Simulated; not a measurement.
# NbVRe: geometry relaxation (part 1 of 2)

NbVRe (Fmm2, 3 atoms in the cell), computed with DFT LDA, scalar-relativistic, plane waves, PAW, spin-polarised.

The structure derives from a Materials Project entry.

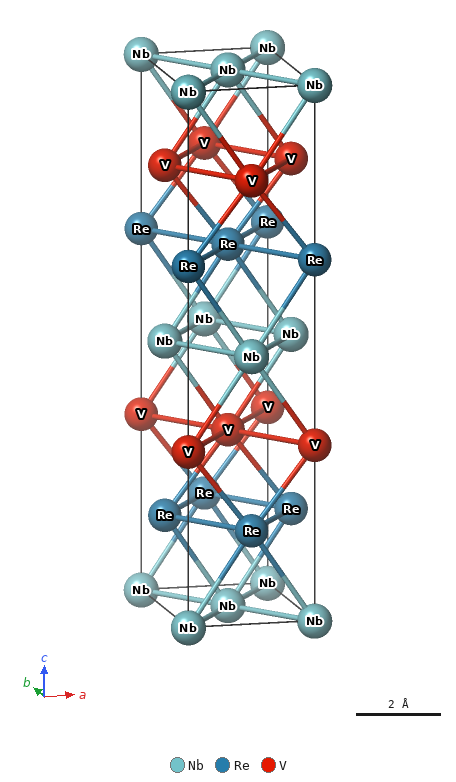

**Figure 1.** The starting structure (ball-and-stick view of the cell 4 times as large as that of the calculation, set on its symmetry axes, seen slightly off an axis). An atom can appear more than once, as a periodic image.

## Key numbers

```tsv
quantity	value
outcome	converged
space group (tolerance 0.01 Å)	Fmm2 (42)
electrons treated	41
free energy	−17911.0023 eV
Fermi energy	19.048 eV
gap on the k-point mesh	none (metallic)
net moment of the cell	0.00 μB
integrated absolute moment	0.00 μB
pressure	−14.29 GPa
final volume	46.72 Å³
largest force (length of the vector) at the end	0.014 eV/Å
final cell	a = 6.963 Å, b = 6.766 Å, c = 2.756 Å, α = 82.46°, β = 74.43°, γ = 23.10°
hardware	4 threads of Arm Neoverse V2, 24 GiB of memory available, shared host
wall time	2.3 min (CPU time 9.1 min)
peak memory	1.2 GiB
```

## Notes

Warnings of the run: some starting moments were not kept. Spin–orbit coupling is left out, which matters for Re. The cell is under a tension of 14.3 GPa at this level, so it is not at its equilibrium volume.

## Input
```yaml
crystal:
  lattice:
    - [0.0, 2.2676346042, 6.5764178523]
    - [1.5665417266, 0.0, 6.5764178523]
    - [1.5665417266, 2.2676346042, 0.0]
  atoms:
    - { symbol: Nb, position: [0.001049, 0.001049, 0.998951] }
    - { symbol: Re, position: [0.326249, 0.326249, 0.673751] }
    - { symbol: V, position: [0.672702, 0.672702, 0.327298], spin: 0.05 }
basis:
  ecutwfc: 420
  ecutrho_ratio: 4
kpoints:
  mp_grid: { grid: [14, 14, 14] }
hamiltonian:
  xc: lda
scf:
  occupations: { method: gaussian, width: 0.05 }
  lower_state_search: "off"
output:
  forces: true
  stress: true
  eigenvalues: true
  populations: true
magnetization:
  spin_polarized: true
relax:
  f_tol: 0.02
  max_steps: 40
  cell: { stress_tol: 0.2, fix: [volume] }
checkpoint:
  read: start.run
  write: ck
  compress: false
  write_wavefunctions: false
  write_every: 100000
```

Launched with:
```bash
dft run input.yaml --threads 4 --pin off --max-ram 9216MiB --backend cpu --events-out ev --progress --plain --runs-dir out
```

## Output
```
Warning: checkpoint.read: spin seed differs: saved e7ca61defbd6…, current 4d8c0429fa8d…; the loaded state replaces the seed-built initial guess (but the starting_ns of a DFT+U solve that opens without the state's occupation matrices), so the run may converge into the producing seed's basin, or, where the symmetry group that follows from this deck's starting moments and starting_ns does not hold the saved magnetisation, lose that magnetisation at its first build. Where atoms have moved since the state was saved, this difference can also decide whether moments are moved with them. A self-consistent run of this deck without the state starts from its starting moments and, under a DFT+U term, its starting_ns
basis.fft_grid_basis auto: the FFT boxes are laid along the combinations [[1, -1, 0], [0, 1, 0], [0, 0, 1]] of the cell's own vectors, 2.756, 6.760 and 2.756 Å long. The dense box has 20×48×20 points. Along the cell's own vectors, as sized, it would have 48×48×20, 2.40 times as many. basis.fft_grid_basis: typed keeps the cell's own vectors: state it where this run's energies or levels are differenced outside the engine with another run's, or held beside a run that keeps those vectors.
Engine: dft, aarch64-unknown-linux-gnu
Pseudopotentials: kind: paw
Pseudopotential: Nb, paw, valence charge 13, recommended cutoff 420 eV (normal), Nb.paw
Pseudopotential: Re, paw, valence charge 15, recommended cutoff 420 eV (normal), Re.paw
Pseudopotential: V, paw, valence charge 13, recommended cutoff 420 eV (normal), V.paw
Functional definition: SPW92
  exchange = slater_x
  correlation = pw_c
Crystal: 3 atoms, lattice volume = 46.723 Å³
Basis set: ecut = 420 eV, 939 PW (Γ), FFT grids on a1−a2, a2, a3
Bands: 25, of which v1, the nominal top of the filled ones, is band 21 counted from 1 (20 counted from 0)
Symmetry: 4 space group operations
Space group: Fmm2 (ITA 42), of the structure as read, at distance tolerance 3.6e-5 Å
Magnetic group: BNS 42.219 (UNI 317), of the structure as read, at distance tolerance 3.6e-5 Å
k-points: 428 of 2744 (time reversal used)
Non-local potential: Nb, projectors of the file, l = 0: 3, l = 1: 2, l = 2: 2, l = 3: 1
Non-local potential: Re, projectors of the file, l = 0: 3, l = 1: 2, l = 2: 2, l = 3: 1
Non-local potential: V, projectors of the file, l = 0: 3, l = 1: 2, l = 2: 3, l = 3: 1
PAW form: soft (Blöchl's): semilocal exchange-correlation on the pseudo side does not see the compensation charge
PAW frozen core: Nb, regenerated for the run's functional, and the local potential with it (the file was generated under x = pbe(κ = 0.804, μ = 0.2195149727645171), c = pbe(β = 0.06672455060314922))
PAW frozen core: Re, regenerated for the run's functional, and the local potential with it (the file was generated under x = pbe(κ = 0.804, μ = 0.2195149727645171), c = pbe(β = 0.06672455060314922))
PAW frozen core: V, regenerated for the run's functional, and the local potential with it (the file was generated under x = pbe(κ = 0.804, μ = 0.2195149727645171), c = pbe(β = 0.06672455060314922))
PAW one-centre angular grid: Nb, 590 points (default); XC on 64 Gauss nodes
PAW one-centre angular grid: Re, 590 points (default); XC on 64 Gauss nodes
PAW one-centre angular grid: V, 590 points (default); XC on 64 Gauss nodes
Initial density: read from a saved state, or passed on in memory by an earlier SCF of this step, an earlier step, the calling program or the single point that the run made first
Stability of the state it starts from, as read at its close in the collinear treatment: not read negative (Ritz values of 1 − χ₀K, real part plus size of imaginary part, from 0.94 to 1.1, by its mixing steps under the symmetry group of the SCF that read it); its run was given moments
Starting moments: Σ|m| = 0.05 μB on 1 of 3 sites; this step starts from the density that it was given
Initial wavefunctions: pseudopotential atomic-orbital guess
Functional: x = slater, c = lda
iter 1 solved again at ethr=6.51e-8 eV; its pass at ethr=3.10e-3 eV (dr2=2.67e-5 eV) is discarded
SCF iter   1: F=—  HF=-17910.999747 eV  |F-HF|=—  |Δ(HF+E_count)|=         —  Δρ=2.38e-6 (↑2.38e-6 ↓2.28e-6)  dr2=2.63e-8  dr2_m=1.32e-12  M=-0.000 μB ∫|m|=0.000 μB  β_m=0.30  ethr=6.51e-8  ⟨swp⟩=3.0  Hψ=131098  notcnv=0
preconditioner: auto → Kerker (q_TF=auto, 2.670 Å⁻¹)  [metal: Δε(μ)=0.001 eV  Ē_g=4.129 eV  σ=0.050 eV  W_gap=0.02  n_scr=12 (ndim 8)  ℏωp=22.4 eV  f_vac=0.000  D(μ)=1.65/eV (n_scr^D=12)]
spin=Collinear: Kerker preconditioning applied to the charge; magnetization (m = ρ↑ − ρ↓) channel mixes plain (no charge-response kernel on spin).
SCF iter   2: F=-17910.999747 eV  HF=-17910.999747 eV  |F-HF|=4.09e-9  |Δ(HF+E_count)|=   3.52e-8  Δρ=1.19e-6 (↑1.11e-6 ↓1.19e-6)  dr2=4.30e-9  dr2_m=8.97e-13  M=-0.000 μB ∫|m|=0.000 μB  ethr=6.41e-11  ⟨swp⟩=5.5  Hψ=71684  notcnv=0
WARN: the starting moments were not kept: the SCF closed with an absolute magnetisation of 1.5e-6 μB, where they sum to 0.05 μB in size (1 site). That is at most 0.1 of that sum. Measured as dr2_m measures the in/out step, that magnetisation stands 6.8e-13 eV from none, at or under the dr2_threshold of 1.0e-7 eV: it is no larger than a step whose dr2_m would equal this threshold. The system may hold no moment; this SCF shows only that its start led to no more than that. This SCF took its magnetisation from a saved state (the deck's checkpoint.read, a session's seed or a resume), or from the single point or search that the run made first, and not from the starting moments. Where the run's atoms have moved since that state, how it is taken is a key of its own (checkpoint.density_extrapolation: follow_atoms, where typed, takes the whole of its magnetisation to them with its atoms, but for some exceptions; the density_extrapolation keyword of a session's seed is the same key). To be rid of a resumed run's state, run its deck in a fresh run directory. To be rid of the state of a single point that the run made first, give starting moments in the input or, where a deck that gives them still makes one, type scf.lower_state_search: off. To try another start, run it without that state.
SCF 1 converged in 2 iterations: F = -17910.999747 eV  dr2 = 4.30e-9
  greatest PAW one-centre occupation: 1.000 electrons in one spin orbital (limit 2), on the V atom at site 2 (counted from 0), in its partial waves of l = 0
relax step   1: F+E_penalty+E_count = -17910.99974692 eV  Δ(F+E_penalty+E_count) = +0.000e0 eV  max|allowed force component| = 2.194e-1 eV/Å  Δτ_max = 0.0000 Å  P = -14.661 GPa  Ω = 46.723 Å³  fix = [volume]  reactions: volume -14.661 GPa  (2 SCF iters, dr2 threshold 1.00e-7 eV, accepted)
Basis set: ecut = 420 eV, 941 PW (Γ), FFT grids on a1−a2, a2, a3
Initial density: handed on by an earlier stage of this run
Initial wavefunctions: those handed on with the density
iter 1 solved again at ethr=1.21e-4 eV; its pass at ethr=3.10e-3 eV (dr2=4.98e-2 eV) is discarded
SCF iter   1: F=—  HF=-17911.005211 eV  |F-HF|=—  |Δ(HF+E_count)|=         —  Δρ=2.70e-3 (↑2.70e-3 ↓2.67e-3)  dr2=4.90e-2  dr2_m=3.26e-6  M=-0.000 μB ∫|m|=0.000 μB  β_m=0.30  ethr=1.21e-4  ⟨swp⟩=1.0  Hψ=97100  notcnv=0
preconditioner: auto → Kerker (q_TF=auto, 2.670 Å⁻¹)  [metal: Δε(μ)=0.003 eV  Ē_g=4.153 eV  σ=0.050 eV  W_gap=0.04  n_scr=12 (ndim 8)  ℏωp=22.4 eV  f_vac=0.000  D(μ)=1.65/eV (n_scr^D=12)]
spin=Collinear: Kerker preconditioning applied to the charge; magnetization (m = ρ↑ − ρ↓) channel mixes plain (no charge-response kernel on spin).
SCF iter   2: F=—  HF=-17911.002707 eV  |F-HF|=—  |Δ(HF+E_count)|=   2.50e-3  Δρ=1.47e-3 (↑1.47e-3 ↓1.45e-3)  dr2=8.85e-3  dr2_m=1.66e-6  M=-0.000 μB ∫|m|=0.000 μB  β_m=0.31  ethr=1.20e-4  ⟨swp⟩=2.0  Hψ=25335  notcnv=0
SCF iter   3: F=—  HF=-17911.002052 eV  |F-HF|=—  |Δ(HF+E_count)|=   6.55e-4  Δρ=9.03e-4 (↑9.03e-4 ↓8.90e-4)  dr2=4.79e-3  dr2_m=7.88e-7  M=-0.000 μB ∫|m|=0.000 μB  β_m=0.37  ethr=2.16e-5  ⟨swp⟩=1.5  Hψ=22252  notcnv=0
SCF iter   4: F=—  HF=-17911.001517 eV  |F-HF|=—  |Δ(HF+E_count)|=   5.35e-4  Δρ=3.77e-4 (↑3.76e-4 ↓3.77e-4)  dr2=5.79e-4  dr2_m=5.23e-8  M=-0.000 μB ∫|m|=0.000 μB  β_m=0.55  ethr=1.17e-5  ⟨swp⟩=1.1  Hψ=21506  notcnv=0
SCF iter   5: F=—  HF=-17911.001369 eV  |F-HF|=—  |Δ(HF+E_count)|=   1.48e-4  Δρ=9.41e-5 (↑9.41e-5 ↓9.13e-5)  dr2=1.52e-5  dr2_m=1.39e-8  M=-0.000 μB ∫|m|=0.000 μB  β_m=0.74  ethr=1.41e-6  ⟨swp⟩=2.0  Hψ=28227  notcnv=0
SCF iter   6: F=—  HF=-17911.001365 eV  |F-HF|=—  |Δ(HF+E_count)|=   4.27e-6  Δρ=2.91e-5 (↑2.90e-5 ↓2.91e-5)  dr2=2.86e-6  dr2_m=3.84e-10  M=-0.000 μB ∫|m|=0.000 μB  β_m=0.87  ethr=3.71e-8  ⟨swp⟩=2.0  Hψ=28097  notcnv=0
SCF iter   7: F=—  HF=-17911.001364 eV  |F-HF|=—  |Δ(HF+E_count)|=   2.05e-7  Δρ=9.83e-6 (↑9.82e-6 ↓9.83e-6)  dr2=3.66e-7  dr2_m=1.80e-13  M=-0.000 μB ∫|m|=0.000 μB  β_m=0.88  ethr=6.98e-9  ⟨swp⟩=1.0  Hψ=21415  notcnv=0
SCF iter   8: F=-17911.001364 eV  HF=-17911.001364 eV  |F-HF|=1.18e-8  |Δ(HF+E_count)|=   2.25e-8  Δρ=2.06e-6 (↑2.06e-6 ↓2.05e-6)  dr2=1.35e-8  dr2_m=3.03e-13  M=-0.000 μB ∫|m|=0.000 μB  ethr=7.32e-10  ⟨swp⟩=3.2  Hψ=56620  notcnv=0
the starting moments were not kept: the SCF closed with an absolute magnetisation of 1.5e-7 μB, where they sum to 0.05 μB in size (1 site). That is at most 0.1 of that sum. Measured as dr2_m measures the in/out step, that magnetisation stands 7.3e-15 eV from none, at or under the dr2_threshold of 3.0e-7 eV: it is no larger than a step whose dr2_m would equal this threshold.
SCF 2 converged in 8 iterations: F = -17911.001364 eV  dr2 = 1.35e-8
relax step   2: F+E_penalty+E_count = -17911.00136433 eV  Δ(F+E_penalty+E_count) = -1.617e-3 eV  max|allowed force component| = 1.307e-1 eV/Å  Δτ_max = 0.0194 Å  P = -14.081 GPa  Ω = 46.723 Å³  energy of the carried Pulay correction = -1.246e-17 eV  fix = [volume]  reactions: volume -14.081 GPa  (8 SCF iters, dr2 threshold 3.00e-7 eV, accepted)
iter 1 solved again at ethr=2.50e-5 eV; its pass at ethr=3.10e-3 eV (dr2=1.03e-2 eV) is discarded
SCF iter   1: F=—  HF=-17911.002866 eV  |F-HF|=—  |Δ(HF+E_count)|=         —  Δρ=1.27e-3 (↑1.27e-3 ↓1.27e-3)  dr2=1.02e-2  dr2_m=1.25e-7  M=0.000 μB ∫|m|=0.000 μB  β_m=0.30  ethr=2.50e-5  ⟨swp⟩=1.0  Hψ=95016  notcnv=0
preconditioner: auto → Kerker (q_TF=auto, 2.670 Å⁻¹)  [metal: Δε(μ)=0.009 eV  Ē_g=4.133 eV  σ=0.050 eV  W_gap=0.10  n_scr=12 (ndim 8)  ℏωp=22.4 eV  f_vac=0.000  D(μ)=1.68/eV (n_scr^D=12)]
spin=Collinear: Kerker preconditioning applied to the charge; magnetization (m = ρ↑ − ρ↓) channel mixes plain (no charge-response kernel on spin).
SCF iter   2: F=—  HF=-17911.002447 eV  |F-HF|=—  |Δ(HF+E_count)|=   4.19e-4  Δρ=6.46e-4 (↑6.46e-4 ↓6.45e-4)  dr2=7.60e-4  dr2_m=6.37e-8  M=0.000 μB ∫|m|=0.000 μB  β_m=0.28  ethr=2.48e-5  ⟨swp⟩=1.6  Hψ=22315  notcnv=0
SCF iter   3: F=—  HF=-17911.002369 eV  |F-HF|=—  |Δ(HF+E_count)|=   7.80e-5  Δρ=3.66e-4 (↑3.66e-4 ↓3.64e-4)  dr2=6.48e-4  dr2_m=3.80e-8  M=0.000 μB ∫|m|=0.000 μB  β_m=0.43  ethr=1.85e-6  ⟨swp⟩=1.9  Hψ=22957  notcnv=0
SCF iter   4: F=—  HF=-17911.002294 eV  |F-HF|=—  |Δ(HF+E_count)|=   7.50e-5  Δρ=1.69e-4 (↑1.69e-4 ↓1.69e-4)  dr2=1.77e-4  dr2_m=5.81e-9  M=0.000 μB ∫|m|=0.000 μB  β_m=0.46  ethr=1.58e-6  ⟨swp⟩=1.0  Hψ=21404  notcnv=0
SCF iter   5: F=—  HF=-17911.002270 eV  |F-HF|=—  |Δ(HF+E_count)|=   2.37e-5  Δρ=3.91e-5 (↑3.91e-5 ↓3.91e-5)  dr2=1.11e-5  dr2_m=3.62e-12  M=0.000 μB ∫|m|=0.000 μB  β_m=0.63  ethr=4.31e-7  ⟨swp⟩=2.1  Hψ=24920  notcnv=0
SCF iter   6: F=—  HF=-17911.002268 eV  |F-HF|=—  |Δ(HF+E_count)|=   1.88e-6  Δρ=1.05e-5 (↑1.05e-5 ↓1.05e-5)  dr2=8.04e-7  dr2_m=4.42e-12  M=-0.000 μB ∫|m|=0.000 μB  β_m=0.74  ethr=2.71e-8  ⟨swp⟩=2.0  Hψ=27720  notcnv=0
SCF iter   7: F=-17911.002268 eV  HF=-17911.002268 eV  |F-HF|=1.07e-7  |Δ(HF+E_count)|=   6.04e-8  Δρ=5.43e-6 (↑5.43e-6 ↓5.43e-6)  dr2=1.15e-7  dr2_m=2.75e-13  M=-0.000 μB ∫|m|=0.000 μB  ethr=7.32e-10  ⟨swp⟩=3.3  Hψ=57639  notcnv=0
the starting moments were not kept: the SCF closed with an absolute magnetisation of 1.2e-7 μB, where they sum to 0.05 μB in size (1 site). That is at most 0.1 of that sum. Measured as dr2_m measures the in/out step, that magnetisation stands 3.6e-15 eV from none, at or under the dr2_threshold of 3.0e-7 eV: it is no larger than a step whose dr2_m would equal this threshold.
SCF 3 converged in 7 iterations: F = -17911.002268 eV  dr2 = 1.15e-7
relax step   3: F+E_penalty+E_count = -17911.00226801 eV  Δ(F+E_penalty+E_count) = -9.037e-4 eV  max|allowed force component| = 9.909e-3 eV/Å  Δτ_max = 0.0085 Å  P = -14.254 GPa  Ω = 46.723 Å³  fix = [volume]  reactions: volume -14.254 GPa  (7 SCF iters, dr2 threshold 3.00e-7 eV, accepted)
iter 1 solved again at ethr=3.90e-7 eV; its pass at ethr=3.10e-3 eV (dr2=1.60e-4 eV) is discarded
```
